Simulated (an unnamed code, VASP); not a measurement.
**Cross-check of TlBiSe2 between VASP and the unnamed code**

Aim: how closely do two programs agree when they are given the same cell, functional and k mesh? The cell comes out of the VASP series on this material, whose earlier steps may have relaxed, scaled or displaced it; both programs get it as it stands.

Method: plane waves, with VASP 6.6.1 beside it; relaxation of cell and atoms at LDA, in the unnamed code.

### 1. The structure

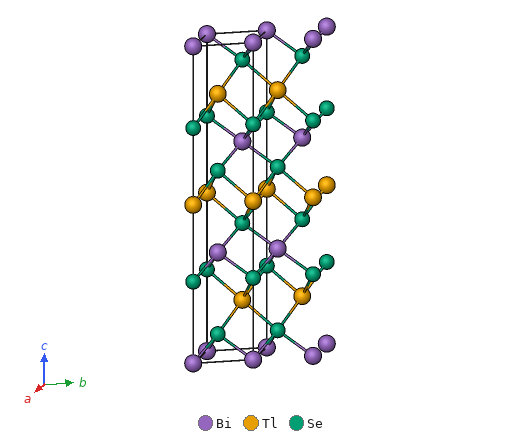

Start, viewed slightly off an axis; bismuth purple, thallium orange, selenium teal. 1×2×1 cells are drawn. This picture shows the conventional cell, with its axes. Bonds to atoms that aren't drawn are left out. Some periodic images of atoms are drawn too.

Structure file:

```xyz
4
Lattice="2.1050 1.2153 7.2358 -2.1050 1.2153 7.2358 0.0000 -2.4306 7.2358" Properties=species:S:1:pos:R:3 pbc="T T T"
Bi    0.0000    0.0000    0.0000
Tl    0.0000    0.0000   10.8537
Se    0.0000    0.0000    5.5942
Se    0.0000    0.0000   16.1131
```

### 2. VASP: relaxation of cell and atoms, LDA

The relaxed volume is the usual yardstick between codes: its relative difference is about their pressure difference at one cell divided by the bulk modulus.

Lines of VASP's logs that name or quote its potential files are left out.

The input, INCAR:

```
SYSTEM = TlBiSe2
PREC = Accurate
ENCUT = 450
EDIFF = 1E-06
NELM = 100
ISMEAR = 0
SIGMA = 0.03
LREAL = .FALSE.
ALGO = Normal
GGA = CA
NBANDS = 26
LORBIT = 11
LWAVE = .FALSE.
LCHARG = .FALSE.
KPAR = 4
IBRION = 2
NSW = 50
ISIF = 3
EDIFFG = -0.004
```

The input, POSCAR:

```
TlBiSe2
1.0
    2.1049586952      1.2152984693      7.2357777771
   -2.1049586952      1.2152984693      7.2357777771
    0.0000000000     -2.4305969386      7.2357777771
Bi Tl Se
1 1 2
Direct
    0.0000000000      0.0000000000      0.0000000000
    0.5000000000      0.5000000000      0.5000000000
    0.2577118720      0.2577118720      0.2577118720
    0.7422881280      0.7422881280      0.7422881280
```

The input, KPOINTS:

```
Automatic mesh
0
Gamma
6 6 6
0 0 0
```

Potentials, in the order of the species: Bi_d, Tl_d and Se (LDA family, release 64).

Started as:

```console
> mpirun -np 4 vasp_std
```

Numbers of over 12 decimals in the logs are rounded to 6 here.

What it wrote:

```text
[banner, memory and clock lines left out]
running    4 mpi-ranks, on    1 nodes
 distrk:  each k-point on    1 cores,    4 groups
 distr:  one band on    1 cores,    1 groups

 POSCAR found type information on POSCAR BiTlSe
 POSCAR found :  3 types and       4 ions
 LDA part: xc-table for (Slater(with rela. corr.)+CA(PZ))
 , standard interpolation
 POSCAR, INCAR and KPOINTS ok, starting setup
 FFT: planning ... GRIDC
 FFT: planning ... GRID_SOFT
 FFT: planning ... GRID
 WAVECAR not read
 entering main loop
       N       E                     dE             d eps       ncg     rms          rms(c)
DAV:   1     0.306098694926E+03    0.30610E+03   -0.18088E+04  1664   0.137E+03
DAV:   2     0.855662265044E+01   -0.29754E+03   -0.29081E+03  1840   0.355E+02
DAV:   3    -0.171764253721E+02   -0.25733E+02   -0.24954E+02  2014   0.107E+02
DAV:   4    -0.179656820115E+02   -0.78926E+00   -0.78778E+00  1904   0.199E+01
DAV:   5    -0.179881928930E+02   -0.22511E-01   -0.22507E-01  2272   0.358E+00    0.519E+00
DAV:   6    -0.174486710724E+02    0.53952E+00   -0.13693E+00  2126   0.620E+00    0.329E+00
DAV:   7    -0.174462680773E+02    0.24030E-02   -0.27578E-01  1754   0.208E+00    0.160E+00
DAV:   8    -0.174420826377E+02    0.41854E-02   -0.21456E-02  2008   0.110E+00    0.282E-01
DAV:   9    -0.174414888577E+02    0.59378E-03   -0.33471E-03  1914   0.355E-01    0.622E-02
DAV:  10    -0.174415197439E+02   -0.30886E-04   -0.28458E-04  1890   0.960E-02    0.299E-02
DAV:  11    -0.174415244654E+02   -0.47215E-05   -0.40134E-05  2096   0.303E-02    0.847E-03
DAV:  12    -0.174415238079E+02    0.65757E-06   -0.79934E-06  1888   0.141E-02
   1 F= -.17441524E+02 E0= -.17441524E+02  d E =-.174415E+02
 curvature:   0.00 expect dE= 0.000E+00 dE for cont linesearch  0.000E+00
 trial: gam= 0.00000 g(F)=  0.277E-06 g(S)=  0.484E-05 ort = 0.000E+00 (trialstep = 0.100E+01)
 search vector abs. value=  0.512E-05
 reached required accuracy - stopping structural energy minimisation
```

Hardware: 4 MPI ranks of Intel Xeon Platinum 8488C (Sapphire Rapids), shared host.

Parts of OUTCAR (step 2):

```text
ion  position               nearest neighbor table
   1  0.000  0.000  0.000-   4 2.93   3 2.93   4 2.93   4 2.93   3 2.93   3 2.93
   2  0.500  0.500  0.500-   3 3.13   4 3.13   3 3.13   3 3.13   4 3.13   4 3.13
   3  0.258  0.258  0.258-   1 2.93   1 2.93   1 2.93   2 3.13   2 3.13   2 3.13
   4  0.742  0.742  0.742-   1 2.93   1 2.93   1 2.93   2 3.13   2 3.13   2 3.13

  LATTYP: Found a trigonal (rhomboedric) cell.
 ALAT       =     7.6331043172
 COS(alpha) =     0.8479050632

 Subroutine GETGRP returns: Found 12 space group operations
 (whereof 12 operations were pure point group operations)

The static configuration has the point symmetry D_3d.

 Found     32 irreducible k-points:

   k-points           NKPTS =     32   k-points in BZ     NKDIM =     32   number of bands    NBANDS=     26

   dimension x,y,z NGX =    54 NGY =   54 NGZ =   54
   dimension x,y,z NGXF=   108 NGYF=  108 NGZF=  108

   ENCUT  =  450.0 eV  33.07 Ry    5.75 a.u.  13.20 13.20 13.20*2*pi/ulx,y,z

   NELECT =      40.0000    total number of electrons

 k-points in reciprocal lattice and weights: Automatic mesh
   0.00000000  0.00000000  0.00000000       0.005
   0.16666667 -0.00000000  0.00000000       0.028
   0.33333333 -0.00000000 -0.00000000       0.028
   0.50000000  0.00000000 -0.00000000       0.014
   0.16666667  0.16666667  0.00000000       0.028
   0.33333333  0.16666667 -0.00000000       0.056
   0.50000000  0.16666667  0.00000000       0.056
  -0.33333333  0.16666667 -0.00000000       0.056
  -0.16666667  0.16666667  0.00000000       0.028
[...]
-0.33333333  0.50000000  0.33333333       0.028
   0.50000000  0.50000000  0.50000000       0.005

 average (electrostatic) potential at core
       1-106.1406       2 -83.8439       3 -59.0711       4 -59.0711

 E-fermi :   5.2672

 k-point     1 :       0.0000    0.0000    0.0000
  band No.  band energies     occupation
    ...
     16       2.9888      2.00000
     17       2.9888      2.00000
     18       3.6701      2.00000
     19       3.6701      2.00000
     20       5.1179      2.00000
     21       5.3916      0.00000
     22       6.5524      0.00000
     23       6.5524      0.00000
     24      10.3226      0.00000
     25      10.7976      0.00000
    ...

 k-point     2 :       0.1667   -0.0000    0.0000
  band No.  band energies     occupation
    ...
     16       2.5787      2.00000
     17       2.8795      2.00000
     18       3.5148      2.00000
     19       3.9019      2.00000
     20       4.1815      2.00000
     21       6.4520      0.00000
     22       7.1367      0.00000
     23       7.5795      0.00000
     24       9.3144      0.00000
     25       9.7968      0.00000
    ...

 k-point     3 :       0.3333   -0.0000   -0.0000
  band No.  band energies     occupation
    ...
     16       1.9910      2.00000
     17       2.6053      2.00000
     18       3.2111      2.00000
     19       3.2385      2.00000
     20       3.8701      2.00000
     21       6.9679      0.00000
     22       7.6047      0.00000
     23       7.9330      0.00000
     24       9.2007      0.00000
     25       9.8872      0.00000
    ...

  Total        0.0114220      0.0114220      0.0118532      0.0000000     -0.0000000      0.0000000
  in kB        0.1647738      0.1647738      0.1709943      0.0000000     -0.0000000      0.0000000
  external PRESSURE =       0.1668473 kB  Pullay stress =       0.0000000 kB

  energy-cutoff  :      450.00
  volume of cell :      111.06
      direct lattice vectors                 reciprocal lattice vectors
     2.104958695  1.215298469  7.235777777     0.237534352  0.137140522  0.046067381
    -2.104958695  1.215298469  7.235777777    -0.237534352  0.137140522  0.046067381
     0.000000000 -2.430596939  7.235777777     0.000000000 -0.274281044  0.046067381

 POSITION                                       TOTAL-FORCE (eV/Angst)
 -----------------------------------------------------------------------------------
      0.00000      0.00000      0.00000        -0.000000     -0.000000      0.000000
      0.00000      0.00000     10.85367         0.000000     -0.000000      0.000000
      0.00000      0.00000      5.59424        -0.000000     -0.000000      0.001693
      0.00000      0.00000     16.11310        -0.000000      0.000000     -0.001693
 -----------------------------------------------------------------------------------
    total drift:                                0.000000     -0.000000      0.000000

  FREE ENERGIE OF THE ION-ELECTRON SYSTEM (eV)
  ---------------------------------------------------
  free  energy   TOTEN  =       -17.4415238079 eV

  energy  without entropy=      -17.4415236889  energy(sigma->0) =      -17.44152375

 reached required accuracy - stopping structural energy minimisation

 total charge
# of ion       s       p       d       tot
------------------------------------------
    1        1.624   1.076   9.965  12.665
    2        1.255   0.262   9.658  11.175
    3        1.484   2.302   0.023   3.809
    4        1.484   2.302   0.023   3.809
--------------------------------------------------
tot          5.847   5.942  19.670  31.458

[... 3 further parts left out ...]
```

### 3. The unnamed code: relaxation of cell and atoms, LDA

The unnamed code runs on its default PAW (the set named soft_2) files.

The same cell, functional (in two slightly different forms), mesh and smearing now go to the unnamed code, which takes its cutoff from its data sets.

The input, input.yaml:

```yaml
crystal:
  lattice:
    - [2.1049586952, 1.2152984693, 7.2357777771]
    - [-2.1049586952, 1.2152984693, 7.2357777771]
    - [0.0, -2.4305969386, 7.2357777771]
  atoms:
    - { symbol: Bi, position: [0.0, 0.0, 0.0] }
    - { symbol: Tl, position: [0.5, 0.5, 0.5] }
    - { symbol: Se, position: [0.257711872, 0.257711872, 0.257711872] }
    - { symbol: Se, position: [0.742288128, 0.742288128, 0.742288128] }
hamiltonian:
  xc: lda
  pseudopotentials: { kind: paw }
kpoints:
  mp_grid: { grid: [6, 6, 6] }
scf:
  occupations: { method: gaussian, width: 0.03 }
relax:
  f_tol: 0.01
  max_steps: 60
  cell: { stress_tol: 0.05 }
output:
  forces: true
  stress: true
```

Started as:

```console
> dft run input.yaml --threads 4 --pin off --max-ram 9216MiB --backend cpu --events-out ev --progress --plain --runs-dir out
```

What it wrote:

```text
basis.fft_grid_basis auto: the FFT boxes are laid along the combinations [[1, 0, -1], [0, 1, -1], [0, 0, 1]] of the cell's own vectors, 4.210, 4.210 and 7.633 Å long. The dense box has 30×30×54 points. Along the cell's own vectors, as sized, it would have 54×54×54, 3.24 times as many. Of the 12 symmetry operations that the crystal satisfies within crystal.symmetry.tolerance (time reversal apart; of a slab, those that [...]
Engine: dft, aarch64-unknown-linux-gnu
Pseudopotentials: kind: paw
Pseudopotential: Bi, paw, valence charge 15, recommended cutoff 420 eV (normal), Bi.paw
Pseudopotential: Tl, paw, valence charge 13, recommended cutoff 420 eV (normal), Tl.paw
Pseudopotential: Se, paw, valence charge 16, recommended cutoff 420 eV (normal), Se.paw
Functional definition: SPW92
  exchange = slater_x
  correlation = pw_c
Crystal: 4 atoms, lattice volume = 111.061 Å³
Basis set: ecut = 420 eV, 2161 PW (Γ), FFT grids on a1−a3, a2−a3, a3
Bands: 36, of which v1, the nominal top of the filled ones, is band 30 counted from 1 (29 counted from 0)
Symmetry: 12 space group operations
Space group: R-3m (ITA 166), of the structure as read, at distance tolerance 4.8e-5 Å
k-points: 32 of 216
Non-local potential: Bi, projectors of the file, l = 0: 2, l = 1: 2, l = 2: 2, l = 3: 2
Non-local potential: Tl, projectors of the file, l = 0: 2, l = 1: 2, l = 2: 2, l = 3: 1
Non-local potential: Se, projectors of the file, l = 0: 2, l = 1: 2, l = 2: 3, l = 3: 1
PAW form: soft (Blöchl's): semilocal exchange-correlation on the pseudo side does not see the compensation charge
PAW frozen core: Bi, regenerated for the run's functional, and the local potential with it (the file was generated under x = pbe(κ = 0.804, μ = 0.219515), c = pbe(β = 0.066725))
PAW frozen core: Tl, regenerated for the run's functional, and the local potential with it (the file was generated under x = pbe(κ = 0.804, μ = 0.219515), c = pbe(β = 0.066725))
PAW frozen core: Se, regenerated for the run's functional, and the local potential with it (the file was generated under x = pbe(κ = 0.804, μ = 0.219515), c = pbe(β = 0.066725))
PAW one-centre angular grid: Bi, 590 points (default); XC on 64 Gauss nodes
PAW one-centre angular grid: Tl, 590 points (default); XC on 64 Gauss nodes
PAW one-centre angular grid: Se, 590 points (default); XC on 64 Gauss nodes
Initial density: superposition of atomic densities (neutral atoms: chi_scale 0, normalization atom), corrected by the library's trained network
Initial wavefunctions: pseudopotential atomic-orbital guess
Functional: x = slater, c = lda
SCF iter   1: F=—  HF=-34000.603478 eV  |F-HF|=—  |Δ(HF+E_count)|=         —  Δρ=4.38e-3  dr2=1.84e-2  ethr=1.77e-3  ⟨swp⟩=7.7  Hψ=4917  notcnv=0  defer=1
preconditioner: auto → Resta (q_TF=auto, 2.462 Å⁻¹)  ε∞=4.2  [insulator: Δε(μ)=0.167 eV  Ē_g=10.754 eV  σ=0.030 eV  W_gap=1.00  n_scr=28 (ndim 8)  ℏωp=19.3 eV  f_vac=0.024  D(μ)=0.00/eV (n_scr^D=0)  ε∞_Penn≈4.2]
SCF iter   2: F=—  HF=-34000.596587 eV  |F-HF|=—  |Δ(HF+E_count)|=   6.89e-3  Δρ=2.31e-3  dr2=3.83e-3  ethr=3.06e-5  ⟨swp⟩=2.0  Hψ=1961  notcnv=0  defer=48
SCF iter   3: F=—  HF=-34000.595611 eV  |F-HF|=—  |Δ(HF+E_count)|=   9.76e-4  Δρ=5.48e-4  dr2=3.55e-4  ethr=6.38e-6  ⟨swp⟩=2.7  Hψ=1729  notcnv=0  defer=48
SCF iter   4: F=—  HF=-34000.595535 eV  |F-HF|=—  |Δ(HF+E_count)|=   7.56e-5  Δρ=1.40e-4  dr2=1.94e-5  ethr=5.92e-7  ⟨swp⟩=2.1  Hψ=1487  notcnv=0  defer=48
SCF iter   5: F=—  HF=-34000.595543 eV  |F-HF|=—  |Δ(HF+E_count)|=   7.89e-6  Δρ=3.12e-5  dr2=1.07e-6  ethr=3.24e-8  ⟨swp⟩=2.0  Hψ=2064  notcnv=0  defer=48
SCF iter   6: F=—  HF=-34000.595543 eV  |F-HF|=—  |Δ(HF+E_count)|=   4.44e-7  Δρ=1.48e-5  dr2=2.08e-7  ethr=1.67e-10  ⟨swp⟩=5.0  Hψ=4925  notcnv=0
SCF iter   7: F=-34000.595543 eV  HF=-34000.595543 eV  |F-HF|=3.35e-9  |Δ(HF+E_count)|=   1.01e-7  Δρ=3.91e-6  dr2=2.33e-8  ethr=1.67e-10  ⟨swp⟩=4.0  Hψ=3772  notcnv=0
SCF 1 converged in 7 iterations: F = -34000.595543 eV  dr2 = 2.33e-8
  greatest PAW one-centre occupation: 1.000 electrons in one spin orbital (limit 2), on the Se atom at site 3 (counted from 0), in its partial waves of l = 2
relax step   1: F+E_penalty+E_count = -34000.59554294 eV  Δ(F+E_penalty+E_count) = +0.000e0 eV  max|allowed force component| = 1.953e-2 eV/Å  Δτ_max = 0.0000 Å  P = -0.154 GPa  Ω = 111.061 Å³  (7 SCF iters, dr2 threshold 1.00e-7 eV, accepted)
[...]
relax step   2: F+E_penalty+E_count = -34000.59555551 eV  Δ(F+E_penalty+E_count) = -1.257e-5 eV  max|allowed force component| = 3.328e-2 eV/Å  Δτ_max = 0.0053 Å  P = +0.160 GPa  Ω = 110.586 Å³  energy of the carried Pulay correction = +9.039e-5 eV  (5 SCF iters, dr2 threshold 6.20e-8 eV, rejected (line search))
[...]
relax step   3: F+E_penalty+E_count = -34000.59573660 eV  Δ(F+E_penalty+E_count) = -1.937e-4 eV  max|allowed force component| = 2.187e-3 eV/Å  Δτ_max = 0.0015 Å  P = -0.025 GPa  Ω = 110.847 Å³  energy of the carried Pulay correction = +4.079e-5 eV  (8 SCF iters, accepted)
[...]
relax step   4: F+E_penalty+E_count = -34000.59569753 eV  Δ(F+E_penalty+E_count) = +3.908e-5 eV  max|allowed force component| = 2.186e-3 eV/Å  Δτ_max = 0.0000 Å  P = -0.025 GPa  Ω = 110.847 Å³  stress off target by 2.79e-2 GPa  SCF on the basis re-selected at this cell (its energy is not comparable with the rows above)  (4 SCF iters)
basis re-selected at this cell: Δ(F+E_penalty+E_count) = +3.908e-5 eV, ΔP = +0.000 GPa vs the last step (what re-selecting the basis moved, of the pressure what is left beyond the Pulay correction that the steps carried, after the strain that the cell walked since its last selection, with what the two solves' SCF thresholds leave and, on support functions, any second-order correction that the steps lacked; it is no m [...]
SCF converged after 4 iterations
Free energy (F): -34000.595698 eV
Harris-Foulkes:  -34000.595698 eV  (|F-HF|=0.00e0)
Internal energy: -34000.595698 eV  (E = F + TS)
E sigma→0 (E₀):  -34000.595698 eV
Entropy (-TS):   -0.000000 eV (-0.000 meV/atom)
Fermi energy:    9.225371 eV
--- Per-component energies (eV) ---
  E_band       = -857.448618
  E_kinetic    = 874.210246
  E_local      = -7349.024923  (includes V_loc(G=0)·N_el)
  E_nonlocal   = -290.756895
  E_hartree    = 3264.891672
  E_xc         = -588.668608
  E_vxc        = -487.031228  (∫ρ·V_xc dr)
  E_paw        = -23873.013394  (= ΣΔE_a)
  E_vpaw       = -134.627511  (= ΣTr[D̂ρ^β])
  E_aug_tail   = -0.001706  (compensation charges beyond the density's cutoff)
  E_ewald      = -6042.520368
  E_core_change = 4.288279  (= ΣΔE_core)
  E_smearing   = -0.000000  (= −TS)
  E_closure    = -0.000000  (closes the sum)
  Σ components = -34000.595698   (vs F -34000.595698, Δ=0.00e0)
--- Forces (eV/Å), atoms counted from 1 ---
  atom   1  Bi     0.00000000    -0.00000000     0.00000000
  atom   2  Tl    -0.00000000     0.00000000     0.00000000
  atom   3  Se     0.00000000     0.00000000     0.00218586
  atom   4  Se    -0.00000000    -0.00000000    -0.00218586
  max |Σ_I F_I| component: 5.78e-19 eV/Å
--- Stress (GPa, compression-positive) ---
       -0.027857       0.000000       0.000000
        0.000000      -0.027857       0.000000
        0.000000       0.000000      -0.018682
  P = ⅓ Tr σ = -0.0248 GPa (-0.248 kbar)
--- Relaxed structure (3 steps of the walk, 2 accepted, 1 SCFs on fresh bases) ---
  F+E_penalty+E_count = -34000.59569753 eV   max|allowed force component| = 2.186e-3 eV/Å   (the final SCF, on the basis selected at the relaxed cell)
  cell:  # Å, volume = 110.8465 Å³
    - [2.103390, 1.214393, 7.232559]
    - [-2.103390, 1.214393, 7.232559]
    - [0, -2.428785, 7.232559]
  atoms:
    - { symbol: Bi, position: [0, 0, 0] }
    - { symbol: Tl, position: [0.500000, 0.500000, 0.500000] }
    - { symbol: Se, position: [0.257779, 0.257779, 0.257779] }
    - { symbol: Se, position: [0.742221, 0.742221, 0.742221] }
```

Wall time 12 s (4 threads of Arm Neoverse N1, shared host); peak memory 0.47 GiB; 46 s of CPU time.

### 4. Differences

Known differences besides the PAW data sets themselves: the two LDA forms differ slightly; both relaxations stop at a tolerance, which leaves soft axes loose, and VASP keeps its plane-wave basis; the data sets hold 60 valence electrons in the unnamed code (default PAW (the set named soft_2) files) and 40 in VASP; the cutoff is 420 eV in the unnamed code and 450 eV in VASP; the unnamed code makes its cores anew for this functional, VASP keeps those of its LDA data sets; the unnamed code adds a Pulay correction to the stress that steers its cell, VASP none. Total energies have different zeros and are not compared.

The two programs side by side:

| quantity | unnamed code | VASP | difference |
| --- | --- | --- | --- |
| volume (Å³) | 110.85 | 111.06 | -0.19 % |
| edge a after relaxation, in the typed setting (Å) | 7.630 | 7.633 | -0.05 % |

The walks stopped with -0.02 GPa left in the unnamed code and 0.02 GPa in VASP; each walk ends within a tolerance, so the volume difference is uncertain by about these residues over the bulk modulus, most in soft cells.

### 5. Summary of results

```
difference in volume (relaxation of cell and atoms, LDA) : -0.19 %
```

What this shows: The difference in volume is -0.19 % (relaxation of cell and atoms, LDA), within the 1.2 % picked in this series as the mark of a large difference, as far as the stopping tolerances let one tell. How closely two codes agree says nothing of how well the functional describes the real material.

[Lines on the potential files, build, host, timing and source positions are cut from VASP's logs without a mark.]

[Logs are printed without paths, hosts, clocks, repeated set-up lines and the standing remarks that a program may print on its own settings, such as how far it seeks lower states.]

[Hosts, paths, dates, database ids (printed as entryN), source tags and the programs' standing remarks are cut or masked in the printed files.]
